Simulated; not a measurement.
**MgF (doublet): the correlation ladder at distance F1–Mg2 = 1.764 Å, 6-31G**

Aim: climb from Hartree-Fock through coupled cluster and multireference methods for MgF (doublet) at one geometry and basis, and see what each rung misses.

Program: an electronic-structure code, Gaussian basis. Level of theory: 6-31G, core rule «outside noble gas», up to 6 orbitals frozen. These are calculated values, not measurements.

The runs, in order: UHF; CCSD(T) on ROHF; CCSD(T) on UHF; BCCD(T) on ROHF; CISD as a restricted active space (open shells left free, so some higher excitations enter); CCSDT(Q) on ROHF; CCSDT(Q) on UHF; CISDTQ; CCSDTQ on ROHF; CCSDTQ on UHF; CASSCF and MRCISD+Q, 3 electrons in 3 orbitals; CASSCF and NEVPT2, 3 electrons in 3 orbitals; Full CI.

28 further runs of the same task are left out: 14 for a known fault of the program, 9 that didn't finish, 5 set aside as unsound or not needed. Runs told in other sessions of the task aren't counted.

## 1. The system

The geometry derives from a PBE0/def2-TZVP stationary point (not a proven minimum). One bond is set to the value named and the two fragments are kept rigid.

2 atoms, charge 0, spin multiplicity 2.

Atoms are counted from 1 here; the program's logs count them from 0.

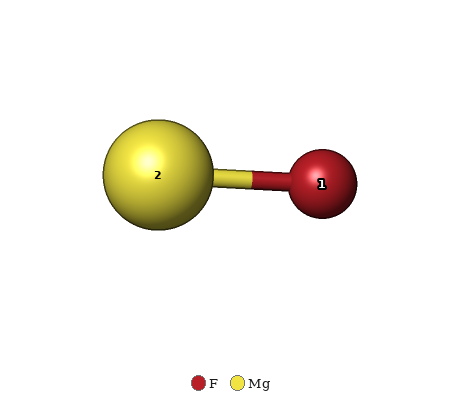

The geometry (fluorine red, magnesium yellow); atoms are numbered from 1 in the order of the file.

As a file:

```xyz
2
charge 0, multiplicity 2
F     0.00000    0.00000    0.00000
Mg    0.00000    0.00000    1.76380
```

In the tables R marks a restricted open-shell determinant and U an unrestricted one; 'pair' is the active space of 3 electrons in 3 orbitals; energies count from the table's Hartree-Fock row.

## 2. UHF

in.yaml

```yaml
crystal:
  periodic: [false, false, false]
  atoms:
    - {symbol: F, position_ang: [0.000000, 0.000000, 0.000000]}
    - {symbol: Mg, position_ang: [0.000000, 0.000000, 1.763800]}
basis:
  gaussian: {orbitals: 6-31G}
magnetization: {spin_polarized: true, initial_magnetization: 1}
hamiltonian: {xc: hf}
output: {orbitals: {seedname: orbitals}}
```

Launch:

```console
$ dft run in.yaml --threads 1 --pin off --events-out ev --progress --plain --max-ram 2393MiB
```

Output:

```text
Functional definition: HF
  name "HF"
  cite "Fock, Z. Phys. 61, 126 (1930) doi:10.1007/BF01340294"
  parent pbe
  exchange = exact_x
  correlation = 0
212 factors; integrals over basis functions are off by at most 2.9e-4 eV
mean field evaluation 1: about -8135.5203 eV, gradient 2.3e1 eV
mean field evaluation 2: about -8135.5377 eV, gradient 2.3e1 eV
mean field evaluation 4: about -8137.8083 eV, gradient 1.6e0 eV
mean field evaluation 8: about -8137.8746 eV, gradient 9.5e-4 eV
mean field -8137.87459258 eV, -299.0613752279 hartree, gradient 3.4e-5 eV, S^2 0.750834; 0 other end points of the search recorded, 0 dependent functions left out
reference -8137.87459258 eV, -299.0613752279 hartree; 11, 10 occupied and 11, 12 virtual orbitals, 212 factors
Total energy: -8137.87459258 eV, -299.0613752279 hartree
```

Run time: 0.12 s. Hardware: 1 thread of INTEL XEON PLATINUM 8581C at 2.30GHz, shared host.

From the report: ⟨S²⟩ of the determinant 0.751 (pure doublet: 0.75).

## 3. CCSD(T) on ROHF

in.yaml

```yaml
crystal:
  periodic: [false, false, false]
  atoms:
    - {symbol: F, position_ang: [0.000000, 0.000000, 0.000000]}
    - {symbol: Mg, position_ang: [0.000000, 0.000000, 1.763800]}
basis:
  gaussian: {orbitals: 6-31G}
magnetization: {spin_polarized: false, initial_magnetization: 1}
correlation: {method: ccsd_t, electrons: outside_noble_gas}
```

Launched as before.

Output:

```text
Functional definition: HF
  name "HF"
  cite "Fock, Z. Phys. 61, 126 (1930) doi:10.1007/BF01340294"
  parent pbe
  exchange = exact_x
  correlation = 0
212 factors; integrals over basis functions are off by at most 2.9e-4 eV
mean field evaluation 1: about -8135.5197 eV, gradient 3.2e1 eV
mean field evaluation 2: about -8135.5360 eV, gradient 3.2e1 eV
mean field evaluation 4: about -8137.8509 eV, gradient 9.3e-1 eV
mean field evaluation 8: about -8137.8694 eV, gradient 7.4e-4 eV
mean field evaluation 16: about -8137.8694 eV, gradient 9.5e-6 eV
mean field evaluation 32: about -8133.0222 eV, gradient 5.4e-4 eV
mean field -8137.86937584 eV, -299.0611835162 hartree, gradient 9.5e-6 eV, S^2 0.750000; 0 other end points of the search recorded, 0 dependent functions left out
6 core orbitals not correlated: weight in the atoms' cores, before any rotation towards them, 0.999 or more for the frozen orbitals, at most 0.001 for the correlated occupied ones
reference -8137.86937584 eV, -299.0611835162 hartree; 5, 4 occupied and 11, 12 virtual orbitals, 212 factors
second order -3.66555811 eV of doubles, -0.00262196 eV of singles
cycle   1  -3.51906955 eV  change    1.5e-1 eV  update   7.4e-2
cycle   2  -3.62983219 eV  change   -1.1e-1 eV  update   2.5e-2
cycle   3  -3.67156102 eV  change   -4.2e-2 eV  update   1.7e-2
cycle   4  -3.67367784 eV  change   -2.1e-3 eV  update   4.3e-3
cycle   5  -3.67022868 eV  change    3.4e-3 eV  update   1.6e-3
cycle   6  -3.66984104 eV  change    3.9e-4 eV  update   5.5e-4
cycle   7  -3.67013086 eV  change   -2.9e-4 eV  update   2.6e-4
cycle   8  -3.67020184 eV  change   -7.1e-5 eV  update   1.1e-4
cycle   9  -3.67019953 eV  change    2.3e-6 eV  update   4.0e-5
cycle  10  -3.67020397 eV  change   -4.4e-6 eV  update   1.4e-5
cycle  11  -3.67020035 eV  change    3.6e-6 eV  update   4.5e-6
perturbative correction -0.04496297 eV, -0.0016523585 hartree
Total energy: -8141.58453916 eV, -299.1977132499 hartree
```

Run time: 0.3 s. Hardware: 1 thread of INTEL XEON PLATINUM 8581C at 2.30GHz, shared host.

From the report: correlation -3.7152 eV; T1 0.023; largest double amplitude 0.04.

## 4. CCSD(T) on UHF

in.yaml: that of step 3 with these lines changed.

```diff
@@ -7,3 +7,3 @@
   gaussian: {orbitals: 6-31G}
-magnetization: {spin_polarized: false, initial_magnetization: 1}
+magnetization: {spin_polarized: true, initial_magnetization: 1}
 correlation: {method: ccsd_t, electrons: outside_noble_gas}
```

Same command.

Output:

```text
Functional definition: HF
  name "HF"
  cite "Fock, Z. Phys. 61, 126 (1930) doi:10.1007/BF01340294"
  parent pbe
  exchange = exact_x
  correlation = 0
212 factors; integrals over basis functions are off by at most 2.9e-4 eV
mean field evaluation 1: about -8135.5203 eV, gradient 2.3e1 eV
mean field evaluation 2: about -8135.5377 eV, gradient 2.3e1 eV
mean field evaluation 4: about -8137.8083 eV, gradient 1.6e0 eV
mean field evaluation 8: about -8137.8746 eV, gradient 9.5e-4 eV
mean field evaluation 16: about -8137.7728 eV, gradient 1.6e0 eV
mean field evaluation 32: about -8133.0428 eV, gradient 7.5e-4 eV
mean field evaluation 64: about -8133.9557 eV, gradient 4.3e-3 eV
mean field -8137.87459258 eV, -299.0613752279 hartree, gradient 1.5e-6 eV, S^2 0.750834; 0 other end points of the search recorded, 0 dependent functions left out
6 core orbitals not correlated: weight in the atoms' cores, before any rotation towards them, 0.999 or more for the frozen orbitals, at most 0.001 for the correlated occupied ones
reference -8137.87459258 eV, -299.0613752279 hartree; 5, 4 occupied and 11, 12 virtual orbitals, 212 factors
second order -3.66776577 eV of doubles, -0.00000000 eV of singles
cycle   1  -3.51609116 eV  change    1.5e-1 eV  update   7.4e-2
cycle   2  -3.62621409 eV  change   -1.1e-1 eV  update   2.5e-2
cycle   3  -3.66651546 eV  change   -4.0e-2 eV  update   1.6e-2
cycle   4  -3.66863314 eV  change   -2.1e-3 eV  update   4.2e-3
cycle   5  -3.66527600 eV  change    3.4e-3 eV  update   1.6e-3
cycle   6  -3.66485997 eV  change    4.2e-4 eV  update   5.3e-4
cycle   7  -3.66512726 eV  change   -2.7e-4 eV  update   2.4e-4
cycle   8  -3.66519282 eV  change   -6.6e-5 eV  update   1.0e-4
cycle   9  -3.66519289 eV  change   -6.6e-8 eV  update   3.9e-5
cycle  10  -3.66519673 eV  change   -3.8e-6 eV  update   1.4e-5
cycle  11  -3.66519314 eV  change    3.6e-6 eV  update   4.4e-6
perturbative correction -0.04540823 eV, -0.0016687218 hartree
Total energy: -8141.58519396 eV, -299.1977373133 hartree
```

Wall time 0.3 s (1 thread of INTEL XEON PLATINUM 8581C at 2.30GHz, shared host).

From the report: ⟨S²⟩ of the determinant 0.751 (pure doublet: 0.75); correlation -3.7106 eV; T1 0.021; largest double amplitude 0.04.

## 5. BCCD(T) on ROHF

in.yaml

```yaml
crystal:
  periodic: [false, false, false]
  atoms:
    - {symbol: F, position_ang: [0.000000, 0.000000, 0.000000]}
    - {symbol: Mg, position_ang: [0.000000, 0.000000, 1.763800]}
basis:
  gaussian: {orbitals: 6-31G}
magnetization: {spin_polarized: false, initial_magnetization: 1}
correlation: {method: bccd_t, electrons: outside_noble_gas}
```

Launched as before.

Output:

```text
Functional definition: HF
  name "HF"
  cite "Fock, Z. Phys. 61, 126 (1930) doi:10.1007/BF01340294"
  parent pbe
  exchange = exact_x
  correlation = 0
212 factors; integrals over basis functions are off by at most 2.9e-4 eV
mean field evaluation 1: about -8135.5197 eV, gradient 3.2e1 eV
mean field evaluation 2: about -8135.5360 eV, gradient 3.2e1 eV
mean field evaluation 4: about -8137.8509 eV, gradient 9.3e-1 eV
mean field evaluation 8: about -8137.8694 eV, gradient 7.4e-4 eV
mean field evaluation 16: about -8137.8694 eV, gradient 9.5e-6 eV
mean field evaluation 32: about -8133.0222 eV, gradient 5.4e-4 eV
mean field -8137.86937584 eV, -299.0611835162 hartree, gradient 9.5e-6 eV, S^2 0.750000; 0 other end points of the search recorded, 0 dependent functions left out
6 core orbitals not correlated: weight in the atoms' cores, before any rotation towards them, 0.999 or more for the frozen orbitals, at most 0.001 for the correlated occupied ones
reference -8137.86937584 eV, -299.0611835162 hartree; 5, 4 occupied and 11, 12 virtual orbitals, 212 factors
second order -3.66555811 eV of doubles, -0.00262196 eV of singles
cycle   1  -3.50601140 eV  change    1.6e-1 eV  update   7.4e-2
cycle   2  -3.62688340 eV  change   -1.2e-1 eV  update   2.9e-2
cycle   3  -3.65468411 eV  change   -2.8e-2 eV  update   1.7e-2
cycle   4  -3.64871583 eV  change    6.0e-3 eV  update   3.9e-3
cycle   5  -3.64515330 eV  change    3.6e-3 eV  update   1.6e-3
cycle   6  -3.64507214 eV  change    8.1e-5 eV  update   5.8e-4
cycle   7  -3.64534221 eV  change   -2.7e-4 eV  update   2.4e-4
cycle   8  -3.64536062 eV  change   -1.8e-5 eV  update   1.1e-4
cycle   9  -3.64537462 eV  change   -1.4e-5 eV  update   4.2e-5
cycle  10  -3.64537800 eV  change   -3.4e-6 eV  update   1.6e-5
cycle  11  -3.64537061 eV  change    7.4e-6 eV  update   5.0e-6
perturbative correction -0.07459858 eV, -0.0027414472 hartree
Total energy: -8141.58934502 eV, -299.1978898622 hartree
```

Run time: 0.39 s. Hardware: 1 thread of INTEL XEON PLATINUM 8581C at 2.30GHz, shared host.

From the report: correlation -3.7200 eV; largest double amplitude 0.04.

## 6. CISD as a restricted active space (open shells left free, so some higher excitations enter)

in.yaml: that of step 5 with these lines changed.

```diff
@@ -8,2 +8,2 @@
 magnetization: {spin_polarized: false, initial_magnetization: 1}
-correlation: {method: bccd_t, electrons: outside_noble_gas}
+correlation: {active_space: {ras: {orbitals: [4, 1, 11], electrons: 9, max_holes: 2, max_particles: 2}, fixed_orbitals: true}}
```

The command is unchanged.

Output:

```text
Functional definition: HF
  name "HF"
  cite "Fock, Z. Phys. 61, 126 (1930) doi:10.1007/BF01340294"
  parent pbe
  exchange = exact_x
  correlation = 0
212 factors; integrals over basis functions are off by at most 2.9e-4 eV
mean field evaluation 1: about -8135.5197 eV, gradient 3.2e1 eV
mean field evaluation 2: about -8135.5360 eV, gradient 3.2e1 eV
mean field evaluation 4: about -8137.8509 eV, gradient 9.3e-1 eV
mean field evaluation 8: about -8137.8694 eV, gradient 7.4e-4 eV
mean field -8137.86937584 eV, -299.0611835162 hartree, gradient 9.5e-6 eV, S^2 0.750000; 0 other end points of the search recorded, 0 dependent functions left out
reference -8137.86937584 eV, -299.0611835162 hartree; 11, 10 occupied and 11, 12 virtual orbitals, 212 factors
state -8141.40482092 eV, -299.1911087265 hartree
Total energy: -8141.40482092 eV, -299.1911087265 hartree
```

Run time: 0.36 s. Hardware: 1 thread of INTEL XEON PLATINUM 8581C at 2.30GHz, shared host.

From the report: 1,454 determinants.

## 7. CCSDT(Q) on ROHF

in.yaml: that of step 6 with these lines changed.

```diff
@@ -8,2 +8,2 @@
 magnetization: {spin_polarized: false, initial_magnetization: 1}
-correlation: {active_space: {ras: {orbitals: [4, 1, 11], electrons: 9, max_holes: 2, max_particles: 2}, fixed_orbitals: true}}
+correlation: {method: ccsdt_q, electrons: outside_noble_gas}
```

Launched as before.

Output:

```text
Functional definition: HF
  name "HF"
  cite "Fock, Z. Phys. 61, 126 (1930) doi:10.1007/BF01340294"
  parent pbe
  exchange = exact_x
  correlation = 0
391 factors; integrals over basis functions are off by at most 5.4e-8 eV
mean field evaluation 1: about -8135.5197 eV, gradient 3.2e1 eV
mean field evaluation 2: about -8135.5361 eV, gradient 3.2e1 eV
mean field evaluation 4: about -8137.8510 eV, gradient 9.3e-1 eV
mean field evaluation 8: about -8137.8694 eV, gradient 7.4e-4 eV
mean field evaluation 16: about -8137.8694 eV, gradient 9.5e-6 eV
mean field evaluation 32: about -8133.0223 eV, gradient 5.4e-4 eV
mean field -8137.86942969 eV, -299.0611854951 hartree, gradient 9.5e-6 eV, S^2 0.750000; 0 other end points of the search recorded, 0 dependent functions left out
6 core orbitals not correlated: weight in the atoms' cores, before any rotation towards them, 0.999 or more for the frozen orbitals, at most 0.001 for the correlated occupied ones
reference -8137.86942969 eV, -299.0611854951 hartree; 5, 4 occupied and 11, 12 virtual orbitals, 391 factors
second order -3.66562725 eV of doubles, -0.00262202 eV of singles
cycle   1  -3.51912457 eV  change    1.5e-1 eV  update   7.8e-2
cycle   2  -3.64511234 eV  change   -1.3e-1 eV  update   4.7e-2
cycle   3  -3.70772120 eV  change   -6.3e-2 eV  update   2.0e-2
cycle   4  -3.72647053 eV  change   -1.9e-2 eV  update   1.1e-2
cycle   5  -3.72273612 eV  change    3.7e-3 eV  update   4.0e-3
cycle   6  -3.71981044 eV  change    2.9e-3 eV  update   2.5e-3
cycle   7  -3.72090100 eV  change   -1.1e-3 eV  update   9.4e-4
cycle   8  -3.72140580 eV  change   -5.0e-4 eV  update   5.6e-4
cycle   9  -3.72128647 eV  change    1.2e-4 eV  update   2.1e-4
cycle  10  -3.72136038 eV  change   -7.4e-5 eV  update   1.3e-4
cycle  11  -3.72136458 eV  change   -4.2e-6 eV  update   5.0e-5
cycle  12  -3.72134201 eV  change    2.3e-5 eV  update   2.4e-5
cycle  13  -3.72134388 eV  change   -1.9e-6 eV  update   1.2e-5
cycle  14  -3.72134695 eV  change   -3.1e-6 eV  update   3.7e-6
cycle  15  -3.72134753 eV  change   -5.8e-7 eV  update   2.3e-6
cycle  16  -3.72134720 eV  change    3.3e-7 eV  update   1.5e-6
cycle  17  -3.72134702 eV  change    1.8e-7 eV  update   9.2e-7
perturbative correction -0.00839231 eV, -0.0003084119 hartree
Total energy: -8141.59916903 eV, -299.1982508876 hartree
```

It took 2.5 s on 1 thread of INTEL XEON PLATINUM 8581C at 2.30GHz, shared host.

From the report: correlation -3.7297 eV; T1 0.021; largest double amplitude 0.04.

## 8. CCSDT(Q) on UHF

in.yaml: that of step 7 with these lines changed.

```diff
@@ -7,3 +7,3 @@
   gaussian: {orbitals: 6-31G}
-magnetization: {spin_polarized: false, initial_magnetization: 1}
+magnetization: {spin_polarized: true, initial_magnetization: 1}
 correlation: {method: ccsdt_q, electrons: outside_noble_gas}
```

Same command.

Output:

```text
Functional definition: HF
  name "HF"
  cite "Fock, Z. Phys. 61, 126 (1930) doi:10.1007/BF01340294"
  parent pbe
  exchange = exact_x
  correlation = 0
391 factors; integrals over basis functions are off by at most 5.4e-8 eV
mean field evaluation 1: about -8135.5203 eV, gradient 2.3e1 eV
mean field evaluation 2: about -8135.5378 eV, gradient 2.3e1 eV
mean field evaluation 4: about -8137.8084 eV, gradient 1.6e0 eV
mean field evaluation 8: about -8137.8746 eV, gradient 9.5e-4 eV
mean field evaluation 16: about -8137.7728 eV, gradient 1.6e0 eV
mean field evaluation 32: about -8133.0428 eV, gradient 7.5e-4 eV
mean field evaluation 64: about -8133.9558 eV, gradient 4.3e-3 eV
mean field -8137.87464659 eV, -299.0613772126 hartree, gradient 1.4e-6 eV, S^2 0.750834; 0 other end points of the search recorded, 0 dependent functions left out
6 core orbitals not correlated: weight in the atoms' cores, before any rotation towards them, 0.999 or more for the frozen orbitals, at most 0.001 for the correlated occupied ones
reference -8137.87464659 eV, -299.0613772126 hartree; 5, 4 occupied and 11, 12 virtual orbitals, 391 factors
second order -3.66783494 eV of doubles, -0.00000000 eV of singles
cycle   1  -3.51614640 eV  change    1.5e-1 eV  update   7.8e-2
cycle   2  -3.64180477 eV  change   -1.3e-1 eV  update   4.8e-2
cycle   3  -3.70291236 eV  change   -6.1e-2 eV  update   2.0e-2
cycle   4  -3.72144790 eV  change   -1.9e-2 eV  update   1.0e-2
cycle   5  -3.71806532 eV  change    3.4e-3 eV  update   4.0e-3
cycle   6  -3.71512573 eV  change    2.9e-3 eV  update   2.5e-3
cycle   7  -3.71622347 eV  change   -1.1e-3 eV  update   9.4e-4
cycle   8  -3.71672406 eV  change   -5.0e-4 eV  update   5.7e-4
cycle   9  -3.71660395 eV  change    1.2e-4 eV  update   2.1e-4
cycle  10  -3.71667595 eV  change   -7.2e-5 eV  update   1.3e-4
cycle  11  -3.71667885 eV  change   -2.9e-6 eV  update   4.9e-5
cycle  12  -3.71665588 eV  change    2.3e-5 eV  update   2.2e-5
cycle  13  -3.71665748 eV  change   -1.6e-6 eV  update   1.2e-5
cycle  14  -3.71666037 eV  change   -2.9e-6 eV  update   3.5e-6
cycle  15  -3.71666100 eV  change   -6.2e-7 eV  update   2.1e-6
cycle  16  -3.71666074 eV  change    2.6e-7 eV  update   1.3e-6
cycle  17  -3.71666059 eV  change    1.5e-7 eV  update   8.0e-7
perturbative correction -0.01098723 eV, -0.0004037732 hartree
Total energy: -8141.60229441 eV, -299.1983657432 hartree
```

Wall time 2.2 s (1 thread of INTEL XEON PLATINUM 8581C at 2.30GHz, shared host).

From the report: ⟨S²⟩ of the determinant 0.751 (pure doublet: 0.75); correlation -3.7276 eV; T1 0.020; largest double amplitude 0.04.

## 9. CISDTQ

in.yaml

```yaml
crystal:
  periodic: [false, false, false]
  atoms:
    - {symbol: F, position_ang: [0.000000, 0.000000, 0.000000]}
    - {symbol: Mg, position_ang: [0.000000, 0.000000, 1.763800]}
basis:
  gaussian: {orbitals: 6-31G}
magnetization: {spin_polarized: false, initial_magnetization: 1}
correlation: {active_space: {ras: {orbitals: [4, 1, 11], electrons: 9, max_holes: 4, max_particles: 4}, fixed_orbitals: true}}
```

Launched as before.

Output:

```text
Functional definition: HF
  name "HF"
  cite "Fock, Z. Phys. 61, 126 (1930) doi:10.1007/BF01340294"
  parent pbe
  exchange = exact_x
  correlation = 0
212 factors; integrals over basis functions are off by at most 2.9e-4 eV
mean field evaluation 1: about -8135.5197 eV, gradient 3.2e1 eV
mean field evaluation 2: about -8135.5360 eV, gradient 3.2e1 eV
mean field evaluation 4: about -8137.8509 eV, gradient 9.3e-1 eV
mean field evaluation 8: about -8137.8694 eV, gradient 7.4e-4 eV
mean field -8137.86937584 eV, -299.0611835162 hartree, gradient 9.5e-6 eV, S^2 0.750000; 0 other end points of the search recorded, 0 dependent functions left out
reference -8137.86937584 eV, -299.0611835162 hartree; 11, 10 occupied and 11, 12 virtual orbitals, 212 factors
state -8141.59288647 eV, -299.1980200079 hartree
Total energy: -8141.59288647 eV, -299.1980200079 hartree
```

Run time: 2.4 s. Hardware: 1 thread of INTEL XEON PLATINUM 8581C at 2.30GHz, shared host.

From the report: 130,958 determinants.

## 10. CCSDTQ on ROHF

in.yaml: that of step 9 with these lines changed.

```diff
@@ -8,2 +8,2 @@
 magnetization: {spin_polarized: false, initial_magnetization: 1}
-correlation: {active_space: {ras: {orbitals: [4, 1, 11], electrons: 9, max_holes: 4, max_particles: 4}, fixed_orbitals: true}}
+correlation: {method: ccsdtq, electrons: outside_noble_gas}
```

Launched as before.

Output:

```text
Functional definition: HF
  name "HF"
  cite "Fock, Z. Phys. 61, 126 (1930) doi:10.1007/BF01340294"
  parent pbe
  exchange = exact_x
  correlation = 0
391 factors; integrals over basis functions are off by at most 5.4e-8 eV
mean field evaluation 1: about -8135.5197 eV, gradient 3.2e1 eV
mean field evaluation 2: about -8135.5361 eV, gradient 3.2e1 eV
mean field evaluation 4: about -8137.8510 eV, gradient 9.3e-1 eV
mean field evaluation 8: about -8137.8694 eV, gradient 7.4e-4 eV
mean field evaluation 16: about -8137.8694 eV, gradient 9.5e-6 eV
mean field evaluation 32: about -8133.0223 eV, gradient 5.4e-4 eV
mean field -8137.86942969 eV, -299.0611854951 hartree, gradient 9.5e-6 eV, S^2 0.750000; 0 other end points of the search recorded, 0 dependent functions left out
6 core orbitals not correlated: weight in the atoms' cores, before any rotation towards them, 0.999 or more for the frozen orbitals, at most 0.001 for the correlated occupied ones
reference -8137.86942969 eV, -299.0611854951 hartree; 5, 4 occupied and 11, 12 virtual orbitals, 391 factors
second order -3.66562725 eV of doubles, -0.00262202 eV of singles
cycle   1  -3.51912457 eV  change    1.5e-1 eV  update   7.8e-2
cycle   2  -3.65515496 eV  change   -1.4e-1 eV  update   4.8e-2
cycle   3  -3.71693313 eV  change   -6.2e-2 eV  update   2.2e-2
cycle   4  -3.73536760 eV  change   -1.8e-2 eV  update   1.6e-2
cycle   5  -3.72936898 eV  change    6.0e-3 eV  update   7.4e-3
cycle   6  -3.72823039 eV  change    1.1e-3 eV  update   1.0e-2
cycle   7  -3.73029329 eV  change   -2.1e-3 eV  update   3.7e-3
cycle   8  -3.73043867 eV  change   -1.5e-4 eV  update   2.5e-3
cycle   9  -3.73021086 eV  change    2.3e-4 eV  update   1.3e-3
cycle  10  -3.73024292 eV  change   -3.2e-5 eV  update   9.1e-4
cycle  11  -3.73023105 eV  change    1.2e-5 eV  update   4.1e-4
cycle  12  -3.73023416 eV  change   -3.1e-6 eV  update   1.9e-4
cycle  13  -3.73023174 eV  change    2.4e-6 eV  update   1.3e-4
cycle  14  -3.73022842 eV  change    3.3e-6 eV  update   3.4e-5
cycle  15  -3.73023148 eV  change   -3.1e-6 eV  update   3.2e-5
cycle  16  -3.73023233 eV  change   -8.5e-7 eV  update   8.0e-6
cycle  17  -3.73023128 eV  change    1.1e-6 eV  update   5.7e-6
cycle  18  -3.73023058 eV  change    7.1e-7 eV  update   3.4e-6
cycle  19  -3.73023039 eV  change    1.9e-7 eV  update   1.6e-6
cycle  20  -3.73023015 eV  change    2.4e-7 eV  update   1.1e-6
Total energy: -8141.59965984 eV, -299.1982689246 hartree
```

It took 22 s on 1 thread of INTEL XEON PLATINUM 8581C at 2.30GHz, shared host; peak memory 0.3 GiB.

From the report: correlation -3.7302 eV; T1 0.020; largest double amplitude 0.04.

[end of part 1 of 2]

Hardware for the timed runs behind this: one thread of Intel Xeon Platinum 8581C. The machines were shared with other jobs. The program was a development build.
